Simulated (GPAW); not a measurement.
# Angle-resolved view of monolayer T-SnSe2, strain -4 %, part 2 of 2

How far below the vacuum do the levels of monolayer T-SnSe2, strain -4 % lie, and where along the normal do they sit? Spin–orbit coupling is left out of the bands unless a step names it.

GPAW 26.7.0; DFT, PBEsol, PAW datasets of GPAW, plane waves, scalar-relativistic.

So far, gap on the k-mesh (eV): step 2 (relaxing the atoms) 0.586.

### 3. Layer-resolved bands, DOS and potential

The main run: bands along the zone's path, the DOS and the planar potential.

run.py

```python
import json
import numpy as np
from ase import Atoms
from ase.parallel import paropen
from gpaw import GPAW, PW, FermiDirac, Mixer, MixerDif, setup_paths

setup_paths.insert(0, '.')
atoms = Atoms(['Se', 'Sn', 'Se'],
              cell=[[3.65856, 0.0, 0.0], [-1.82928, 3.168406, 0.0], [0.0, 0.0, 18.055728]],
              scaled_positions=[[0.333333, 0.666667, 0.5903], [-0.0, 0.0, 0.5], [0.666667, 0.333333, 0.4097]],
              pbc=(True, True, True))
params = dict(mode=PW(420),
              xc='PBEsol',
              kpts={'size': (12, 12, 1), 'gamma': True},
              occupations=FermiDirac(0.02),
              nbands=-8,
              maxiter=200,
              txt='gs.txt',
              mixer=Mixer(0.05, 8, 80))
atoms.calc = calc = GPAW(**params)
atoms.get_potential_energy()
ef = calc.get_fermi_level()
nk, ns = len(calc.get_ibz_k_points()), calc.get_number_of_spins()
out = dict(free=atoms.get_potential_energy(force_consistent=True), ef=ef, nel=calc.get_number_of_electrons(), cell=atoms.cell[:], frac=atoms.get_scaled_positions(wrap=False),
           eig=[[calc.get_eigenvalues(k, s) for k in range(nk)] for s in range(ns)], forces=atoms.get_forces(apply_constraint=False))
out['v'] = calc.get_electrostatic_potential().mean(axis=(0, 1))
out['site_potential'] = calc.get_atomic_electrostatic_potentials()
dos = calc.dos(shift_fermi_level=False)
e = ef + np.arange(-30, 12, 0.05)
out['e'], out['dos'] = e - ef, dos.raw_dos(e, width=0.12)
kpts = [[0.333333, 0.333333, 0.0], [0.316667, 0.316667, 0.0], [0.3, 0.3, 0.0], [0.283333, 0.283333, 0.0], ..., [0.35, 0.3, 0.0]]  # list cut here
bands = calc.fixed_density(kpts=kpts, symmetry='off', txt='bands.txt', convergence={'bands': -2})
out['band_e'] = [[bands.get_eigenvalues(k, s) for k in range(len(kpts))] for s in range(ns)]
bands.write('bands.gpw', mode='all')
with paropen('out.json', 'w') as f:
    json.dump(out, f, default=lambda a: a.tolist())
```

The run is started by

```
$ gpaw-setup -f PBEsol Se > setup.log
$ gpaw-setup -f PBEsol Sn > setup.log
$ OMP_NUM_THREADS=1 mpirun -n 2 gpaw python run.py > run.log
```

Numbers of over 12 decimals in the logs are rounded to 6 here.

What it wrote:

```text
__  _  _
 | _ |_)|_||  |
 |__||  | ||/\| - 26.7.0

units:  Angstrom and eV
cores:  2
OpenMP: True

Versions:

Paths:
        _gpaw.cpython-312-x86_64-linux-gnu.so

Git-hashes:

OMP_NUM_THREADS: 1

Environment variables:
  GPAW_CPUPY:          False
  GPAW_DEBUG:          False
  GPAW_MPI_BACKEND:    cgpaw
  GPAW_MPI_OPTIONS:    None
  GPAW_NO_C_EXTENSION: False
  GPAW_NO_GPU_MPI:     False
  GPAW_TRACE:          False
  GPAW_USE_GPUS:       False

Input parameters:
  mode=PW(ecut=420.0),
  kpts=MonkhorstPack(size=(12, 12, 1), gamma=True),
  maxiter=200,
  mixer=Pulay(name='pulay', nmaxold=8, beta=0.05, weight=80, sigma=0.015, g_ss=None),
  nbands=-8,
  occupations=Occupations(name='fermi-dirac', width=0.02, fixmagmom=False),
  xc=XC(name='PBEsol')

Diagonalizing LCAO Hamiltonian
Converting LCAO to pw mode

        Se

       Sn

            Se

Atoms  # Å, Bohr magnetons
|   | symbol |         x |        y |         z |    initial magnetic moments |
|---|--------|-----------|----------|-----------|-----------------------------|
| 0 |     Se | -0.000002 | 2.112272 | 10.658296 | ( 0.0000,  0.0000,  0.0000) |
| 1 |     Sn |  0.000000 | 0.000000 |  9.027864 | ( 0.0000,  0.0000,  0.0000) |
| 2 |     Se |  1.829282 | 1.056134 |  7.397432 | ( 0.0000,  0.0000,  0.0000) |

Unit cell  # Å
| periodic |         x |        y |         z |   lengths |     angles |
|----------|-----------|----------|-----------|-----------|------------|
|      yes |  3.658560 | 0.000000 |  0.000000 |  3.658560 |  90.000000 |
|      yes | -1.829280 | 3.168406 |  0.000000 |  3.658560 |  90.000000 |
|      yes |  0.000000 | 0.000000 | 18.055728 | 18.055728 | 119.999999 |

Number of symmetries: 2
Symmetry operations  # r_c * U_cc + t_c -> r_c
|   | kind |            matrix            |
|---|------|------------------------------|
| 0 |  E   |  1, 0, 0,  0, 1, 0,  0, 0, 1 |
| 1 |  i   | -1, 0, 0,  0,-1, 0,  0, 0,-1 |

BZ-sampling:
  Number of BZ points: 144
  Number of IBZ points: 74

  Monkhorst-Pack size: [12, 12, 1]
  Monkhorst-Pack shift: [0.041667, 0.041667, 0.0]

K-points  # in reciprocal-cell coordinates
|     |                                coordinates |     weight |
|-----|--------------------------------------------|------------|
|   0 | ( -0.00000000,  -0.00000000,   0.00000000) | 0.00694444 |
|   1 | ( -0.00000000,   0.08333333,   0.00000000) | 0.01388889 |
|   2 | ( -0.00000000,   0.16666667,   0.00000000) | 0.01388889 |
|   3 | ( -0.00000000,   0.25000000,   0.00000000) | 0.01388889 |
|   4 | ( -0.00000000,   0.33333333,   0.00000000) | 0.01388889 |
|   5 | ( -0.00000000,   0.41666667,   0.00000000) | 0.01388889 |
|   6 | ( -0.00000000,   0.50000000,   0.00000000) | 0.00694444 |
|   7 | (  0.08333333,  -0.41666667,   0.00000000) | 0.01388889 |
|   8 | (  0.08333333,  -0.33333333,   0.00000000) | 0.01388889 |
|   9 | (  0.08333333,  -0.25000000,   0.00000000) | 0.01388889 |
| ... |                                            |            |
|  73 | (  0.50000000,   0.50000000,   0.00000000) | 0.00694444 |

Plane wave coefficients: 4124
Cutoff: 420.0 eV

Spin-components: 1 (collinear spins)
Bands:           21
Projectors:      16
Spin-degeneracy: 2
Datatype:        complex128

  Storage: CPU
  Wave functions: 101_171_616 bytes (50_585_808 per core)
  Projectors: 110_807_008 bytes (55_403_504 per core)

Parallelization:
  kpt:    2
  domain: 1
  band:   1

Density:
  Valence electrons: 26.0
  Components: 1
  Grid points: [18 18 90]
  Charge: 0.0  # |e|

Potential:
  Grid points: [18 18 90]

species:
  Se:
    name:    Selenium
    Z:       34.0
    valence: 6
    core:    28
    charge:  0.0  # [|e|]
    compensation charges:
      type: gauss
      rc: 0.27  # [Å]
      lmax: 2
    cutoffs:
      filter: 1.77  # [Å]
      core: 2.67  # [Å]
    projectors
    | kind |    occ | energy [eV] | rcut [Å] |
    |------|--------|-------------|----------|
    |   4s |  2.000 |     -17.281 |    0.847 |
    |   4p |  4.000 |      -6.511 |    1.005 |
    |    s |        |       9.930 |    0.847 |
    |    p |        |      20.700 |    1.005 |
    |    d |        |       0.000 |    0.847 |

    Using partial waves for Se as LCAO basis

  Sn:
    name:    Tin
    Z:       50.0
    valence: 14
    core:    36
    charge:  0.0  # [|e|]
    compensation charges:
      type: gauss
      rc: 0.38  # [Å]
      lmax: 2
    cutoffs:
      filter: 2.23  # [Å]
      core: 2.35  # [Å]
    projectors
    | kind |    occ | energy [eV] | rcut [Å] |
    |------|--------|-------------|----------|
    |   5s |  2.000 |     -10.584 |    1.201 |
    |   5p |  2.000 |      -3.711 |    1.270 |
    |   4d | 10.000 |     -25.798 |    1.185 |
    |    s |        |      16.628 |    1.201 |
    |    p |        |      23.501 |    1.270 |
    |    d |        |       1.413 |    1.185 |

    Using partial waves for Sn as LCAO basis

Reference energy: -300052.566556  # eV

eigensolver:
  PPCG
  Converge bands: occupied
  niter=2

density mixing:
  Pulay-Mixer
  Linear mixing parameters: 0.05
  Old densities: 8
  Fourier metric: weight=80, sigma=0.015

occupation numbers:
  Fermi-Dirac:
    width: 0.0200  # eV

poisson solver:
  ecut: 3360.0  # eV

xc functional:
  name: PBEsol with 2 nearest neighbor stencil

Initialization done in: 3.250 s

convergence criteria:
- Maximum [total energy] change in last 3 cyles: 0.0005 eV / valence electron
- Maximum integral of absolute [dens]ity change: 0.0001 electrons / valence electron
- Maximum integral of absolute [eigenst]ate change: 4e-08 eV^2 / valence electron
maximum number of iterations: 200

SCF iterations
|iter     |     time |      energy | eigst |  dens |
|---------|----------|-------------|-------|-------|
|iter:   1|          |  -13.161938 | +0.09 |       |
|iter:   2|          |  -13.122557 | -1.96 | -1.25 |
|iter:   3|          |  -12.963164 | -2.08 | -1.29 |
|iter:   4|          |  -12.950670 | -2.91 | -1.54 |
|iter:   5|          |  -12.941086 | -2.96 | -1.69 |
|iter:   6|          |  -12.939204c| -3.60 | -2.01 |
|iter:   7|          |  -12.938566c| -4.30 | -2.67 |
|iter:   8|          |  -12.938586c| -5.24 | -3.15 |
|iter:   9|          |  -12.938575c| -6.10 | -3.27 |
|iter:  10|          |  -12.938578c| -6.55 | -3.75 |
|iter:  11|          |  -12.938579c| -6.60 | -3.81 |
|iter:  12|          |  -12.938580c| -7.60c| -4.66c|

Converged in 12 steps
SCF loop duration: 54.560 s (4.547 s/step)
Energy contributions relative to reference atoms: (reference = -300052.566556)

Energy contributions:
  Kinetic:          29.894210
  Coulomb:         -26.746585
  Zero:             -0.137984
  External:          0.000000
  Xc:              -15.948220
  Entropy:          -0.000000
  Spinorbit:         0.000000
  ----------------------------
  Free energy:     -12.938580
  Extrapolated:    -12.938580

dipole moment: (-6.113302, -10.588550, 0.000145)  # |e|*Ang

Fermi level: -1.295
Eigenvalues  # (at kpt = [-0.000, -0.000, 0.000])
| band index |      eig [eV] | occ [0-2] |
|------------|---------------|-----------|
|          0 |       -22.946 |     2.000 |
|        ... |               |           |
|          5 |       -15.896 |     2.000 |
|          6 |       -14.455 |     2.000 |
|          7 |        -7.910 |     2.000 |
|          8 |        -3.508 |     2.000 |
|          9 |        -2.035 |     2.000 |
|         10 |        -2.035 |     2.000 |
|         11 |        -1.616 |     2.000 |
|         12 |        -1.616 |     2.000 |
|         13 |         0.248 |     0.000 |
|         14 |         1.697 |     0.000 |
|         15 |         3.189 |     0.000 |
|         16 |         3.189 |     0.000 |
|         17 |         3.570 |     0.000 |
|         18 |         3.770 |     0.000 |
|         19 |         4.611 |     0.000 |
|         20 |         5.971 |     0.000 |

Gap: 0.552 eV
Transition (v -> c):
  (s=0, k=11, n=12, [0.08, -0.08, 0.00]) -> (s=0, k=73, n=13, [0.50, 0.50, 0.00])
Direct/indirect transitions are different
Direct gap: 1.084 eV
Transition at: (s=0, k=73, n=12, [0.50, 0.50, 0.00])

Forces  # eV/Ang
|        x |        y |        z |
|----------|----------|----------|
|  0.00001 | -0.00000 |  0.01715 |  # Se   0
|  0.00000 |  0.00000 |  0.00000 |  # Sn   1
| -0.00001 |  0.00000 | -0.01715 |  # Se   2

Force computation time: 0.269  # s

timing:  # [seconds]
  Total:  94.572  # ━━━━━━━━━━━━━━━━━━━━━━━━━━━━━━━━━━━━━━━━━━━━━━━━━━━━━━━━━
  Init:    2.793  # ━╸
  SCF:    54.560  # ━━━━━━━━━━━━━━━━━━━━━━━━━━━━━━━━━
  Forces:  0.269  #

Max RSS: 358.672  # MiB
```

The job ended after 97 s (2 MPI ranks of Intel Xeon at 2.80GHz (Skylake/Cascade Lake), shared host; 3.1 min of CPU time).

This step gave:

| Property | Result |
| --- | --- |
| free energy | -12.94 eV |
| Fermi energy | -1.295 eV |
| gap on the k-mesh | 0.5520 eV |
| ionisation potential, upper face | 5.561 eV |
| upper vacuum level less the lowest empty level (Kohn–Sham affinity) | 5.009 eV |
| ionisation potential, lower face | 5.561 eV |

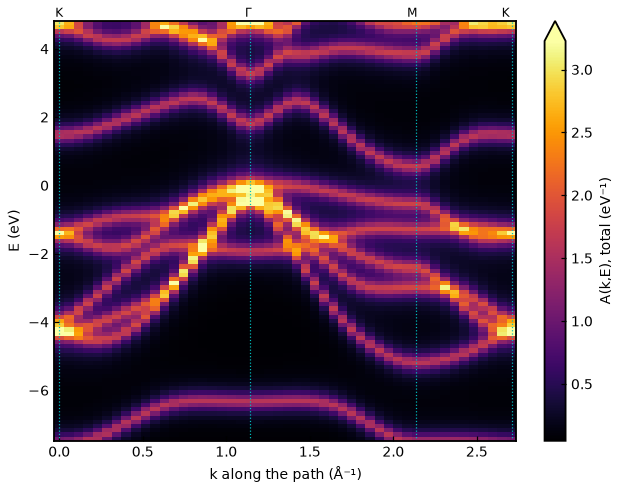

A(k,E), total over k along the path and E. Zero: valence-band maximum.

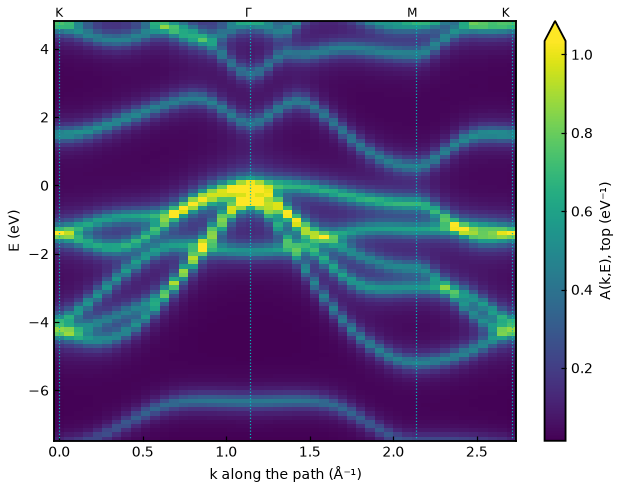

A(k,E), top over k along the path and E. Zero: valence-band maximum.

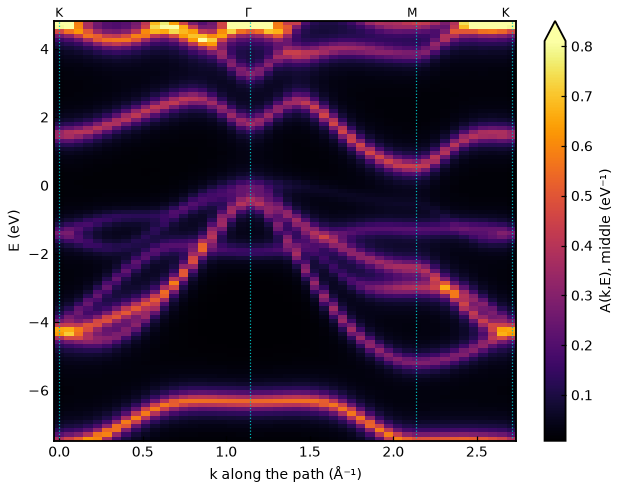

A(k,E), middle over k along the path and E. Zero: valence-band maximum.

Peaks of A(k,E) at the labelled points: for each region the eleven nearest the zero at most, each over 6 % of that point's highest, and the highest may be left out; weight and spread sum the levels within three half widths or 0.3 eV, so near peaks share levels. Peaks of the spectral function, the first 40 of 56 rows:

```tsv
point	weight on	E (eV)	A (1/eV)	weight near the peak	rms spread of levels (eV)
K	total	-4.26	3.665	3	0.151
K	total	-1.42	3.217	2	0
K	total	1.48	1.622	1	0
K	total	4.7	3.195	2	0
K	top	-4.26	0.888	0.759	0.156
K	top	-1.42	1.046	0.652	0
K	top	1.48	0.515	0.318	0
K	top	4.7	0.789	0.493	0
K	middle	-4.28	0.704	0.465	0.085
K	middle	-1.42	0.27	0.165	0
K	middle	1.48	0.366	0.227	0
K	middle	4.7	0.909	0.57	0
Γ	total	-6.34	1.605	1	0
Γ	total	-1.94	1.697	1	0
Γ	total	-0.44	3.846	4	0.21
Γ	total	-0.06	3.844	4	0.21
Γ	total	1.82	1.712	1	0
Γ	total	3.28	1.731	1	0
Γ	total	4.78	3.756	4	0.251
Γ	top	-6.34	0.425	0.264	0
Γ	top	-1.94	0.547	0.322	0
Γ	top	-0.44	1.293	1.404	0.209
Γ	top	-0.06	1.399	1.404	0.209
Γ	top	1.82	0.424	0.244	0
Γ	top	3.28	0.397	0.229	0
Γ	top	4.78	0.656	0.872	0.255
Γ	middle	-6.34	0.541	0.339	0
Γ	middle	-1.94	0.162	0.094	0
Γ	middle	-0.46	0.393	0.334	0.198
Γ	middle	-0.08	0.259	0.334	0.198
Γ	middle	1.82	0.355	0.213	0
Γ	middle	3.28	0.302	0.169	0
Γ	middle	4.76	1.349	0.889	0.117
M	total	-5.18	1.633	1	0
M	total	-3	1.819	2	0.289
M	total	-2.42	1.85	2	0.289
M	total	-1.3	1.794	1	0
M	total	-0.54	1.789	1	0
M	total	0.54	1.691	1	0
M	total	3.84	1.75	1	0
```

From the valence-band maximum. The planar mean, electrostatic potential by z:

```tsv
z (Å)	planar mean, electrostatic potential (eV)
0	5.56
2	5.56
4	5.56
6	4.89
8	-4.90
10	-4.45
12	4.76
14	5.56
16	5.56
```

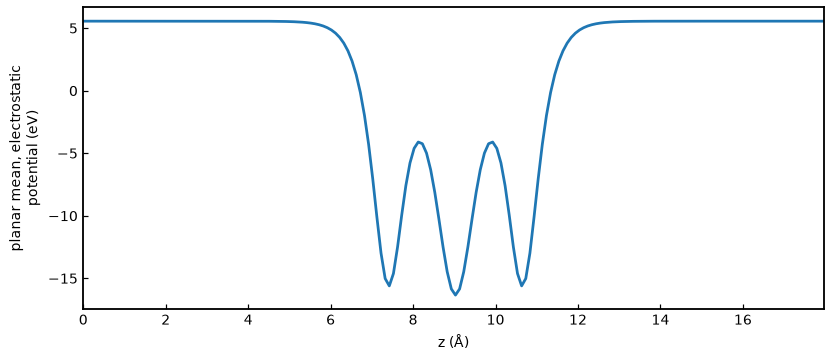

Planar mean, electrostatic potential against z.

The DOS has structure finer than the step of the table below, so its rows give means over 1 eV, whole bins alone (the curve runs from -22.8 to 5.83 eV). Peaks (eV: height): -21.4: 36.1, -12.0: 4.82, -1.3: 5.52, 4.9: 5.11.

The DOS by E, zero at the valence-band maximum; means over each step:

```tsv
E (eV)	DOS (states/eV/cell)
-22	0.700
-21	9.30
-20	0
-19	0
-18	0
-17	0
-16	0
-15	9.6e-4
-14	0.545
-13	1.34
-12	2.11
-11	0
-10	0
-9	0
-8	0.240
-7	1.25
-6	0.512
-5	0.920
-4	1.25
-3	2.03
-2	2.09
-1	3.00
0	0.735
1	0.763
2	1.14
3	0.0987
4	1.80
5	3.43
```

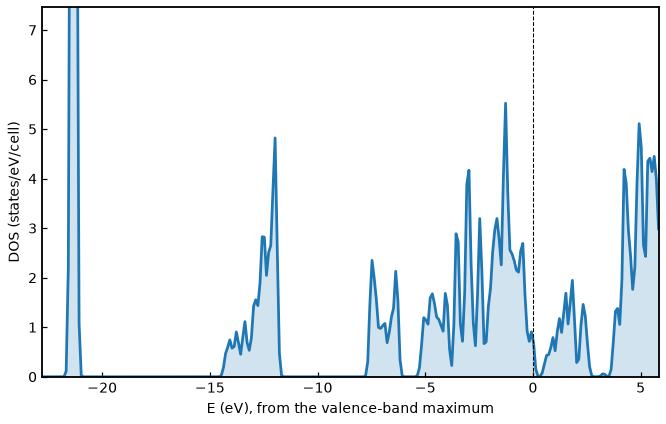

DOS, plotted against E. The peaks of deep states run off the scale.

Electrostatic potential energy averaged over the atom's compensation charge by atom:

```tsv
atom	electrostatic potential energy averaged over the atom's compensation charge (eV)
Se1	-183
Sn2	-106
Se3	-183
```

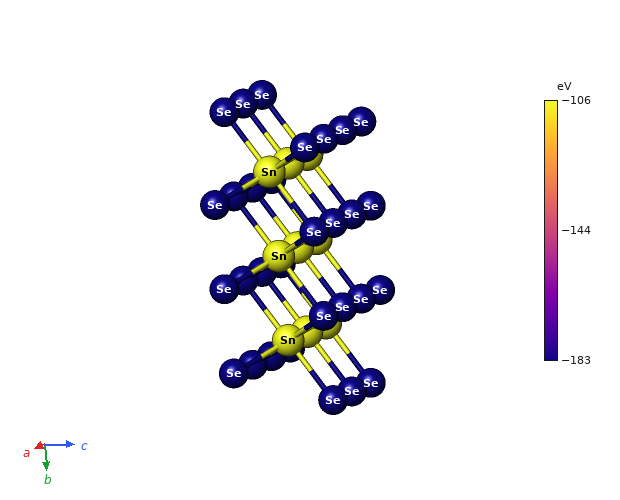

Atoms coloured by electrostatic potential energy averaged over the atom's compensation charge. 2×2×1 cells are drawn. Some periodic images of atoms are drawn too.

States with weight above 0.08 nearest the zero at K of the zone, within the window kept, -7.6 to 4.9 eV (levels that the program groups as degenerate share a row):

```tsv
E (eV)	weight, total	weight, top	weight, middle
-7.56	1.00	0.10	0.36
-4.28	2.00	0.47	0.43
-3.96	1.00	0.29	0.04
-1.41	2.00	0.65	0.17
1.49	1.00	0.32	0.23
4.71	2.00	0.49	0.57
```

States with weight above 0.08 nearest the zero at Γ of the zone, within the window kept, -7.6 to 4.9 eV (levels that the program groups as degenerate share a row):

```tsv
E (eV)	weight, total	weight, top	weight, middle
-6.33	1.00	0.27	0.34
-1.93	1.00	0.32	0.09
-0.46	2.00	0.66	0.22
-0.04	2.00	0.74	0.11
1.83	1.00	0.24	0.21
3.27	1.00	0.23	0.17
4.77	2.00	0.32	0.83
```

States with weight above 0.08 nearest the zero at M of the zone, within the window kept, -7.6 to 4.9 eV (levels that the program groups as degenerate share a row):

```tsv
E (eV)	weight, total	weight, top	weight, middle
-7.51	1.00	0.17	0.37
-5.18	1.00	0.28	0.18
-3.00	1.00	0.30	0.21
-2.42	1.00	0.26	0.21
-1.29	1.00	0.34	0.12
-0.53	1.00	0.40	0.02
0.55	1.00	0.26	0.27
3.84	1.00	0.27	0.16
4.72	1.00	0.32	0.17
```

The largest force component on a free atom is 0.017 eV/Å, so the atoms are at rest for these settings too.

### 4. What came out

```
ionisation potential          : 5.56 eV
electron affinity (Kohn–Sham) : 5.01 eV
```

The valence top of monolayer T-SnSe2, strain -4 % lies 5.56 eV below the vacuum and the lowest empty level 5.01 eV. The gap on the path is indirect, from a point between Γ and M to M. The strain counts from the parent's lattice, not from this functional's own. Spin–orbit coupling is left out, which matters for the heavy atoms here. The affinity uses the Kohn–Sham gap, which is too small, so the true affinity is lower and the true ionisation potential usually higher.

[Logs are printed without paths, hosts, clocks, repeated set-up lines and the standing remarks that a program may print on its own settings, such as how far it seeks lower states.]

[Hosts, paths, dates, database ids (printed as entryN), source tags and the programs' standing remarks are cut or masked in the printed files.]

[Maps of the electrostatic potential energy from the unnamed code leave out the sawtooth potential of an applied field or a dipole correction, so their vacuum need not be flat; work functions include it.]
